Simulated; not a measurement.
**AlHOF (charge −1): single-point calculation**

The run: single-point calculation of AlHOF, charge −1. Method and program: RKS B3LYP-D4/def2-TZVPPD.

The geometry comes from this level: PBE0-D4/def2-TZVPD.

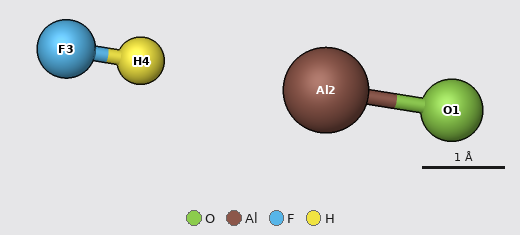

**Figure 1.** The input geometry (ball-and-stick view, seen at a tilt; atoms are numbered from 1 in the order of the input). Sticks mark near contacts.

## Key numbers

| quantity | value |
| --- | --- |
| outcome | converged |
| total energy | −11382.3011 eV |
| mean-field energy | −11382.2077 eV |
| dispersion energy | −0.0934 eV |
| SCF solution under orbital rotations | stable |
| hardware | 2 threads of Intel Xeon, 11 GiB of memory available, shared host |
| wall time | 1.4 s (CPU time 2.5 s) |
| peak memory | 0.22 GiB |

## Input file
```yaml
crystal:
  periodic: [false, false, false]
  atoms:
    - {symbol: O, position_ang: [-2.019079, -1.863350, 0.457251]}
    - {symbol: Al, position_ang: [-0.856465, -0.761526, 0.151838]}
    - {symbol: F, position_ang: [1.542636, 1.514489, -0.478744]}
    - {symbol: H, position_ang: [0.856262, 0.864189, -0.298340]}
basis:
  gaussian: {orbitals: "def2-TZVPPD.json"}
total_charge: -1
hamiltonian: {xc: {name: B3LYP}, dispersion: d4}
```

Launched with:
```bash
dft run in.yaml --threads 2 --pin off --events-out ev --progress --plain --max-ram 4352MiB
```

## What the program printed
```
Functional definition: B3LYP
  name "B3LYP"
  cite "Stephens, Devlin, Chabalowski & Frisch, J. Phys. Chem. 98, 11623 (1994) doi:10.1021/j100096a001"
  cite "Becke, Phys. Rev. A 38, 3098 (1988) doi:10.1103/PhysRevA.38.3098"
  cite "Lee, Yang & Parr, Phys. Rev. B 37, 785 (1988) doi:10.1103/PhysRevB.37.785"
  cite "Vosko, Wilk & Nusair, Can. J. Phys. 58, 1200 (1980) doi:10.1139/p80-159"
  parameter a0 = 0.2
  parameter ax = 0.72
  parameter ac = 0.81
  exchange = (1 - a0 - ax)*slater_x + ax*b88_x + a0*exact_x
  correlation = (1 - ac)*vwn_rpa_c + ac*lyp_c
748 factors; their error is unknown
mean field evaluation 1: about -11377.3464 eV, gradient 4.7e1 eV
mean field evaluation 2: about -11211.8712 eV, gradient 2.0e2 eV
mean field evaluation 4: about -11381.3465 eV, gradient 2.3e1 eV
mean field evaluation 8: about -11382.1809 eV, gradient 2.6e-2 eV
mean field evaluation 16: about -11382.2075 eV, gradient 1.5e-5 eV
mean field -11382.20749310 eV, -418.2884102340 hartree, gradient 1.5e-5 eV, S^2 0.000000; 0 other end points of the search recorded, 0 dependent functions left out
reference -11382.20772414 eV, -418.2884187245 hartree; 16, 16 occupied and 129, 129 virtual orbitals, 748 factors
Total energy: -11382.30109955 eV, -418.2918502076 hartree
```
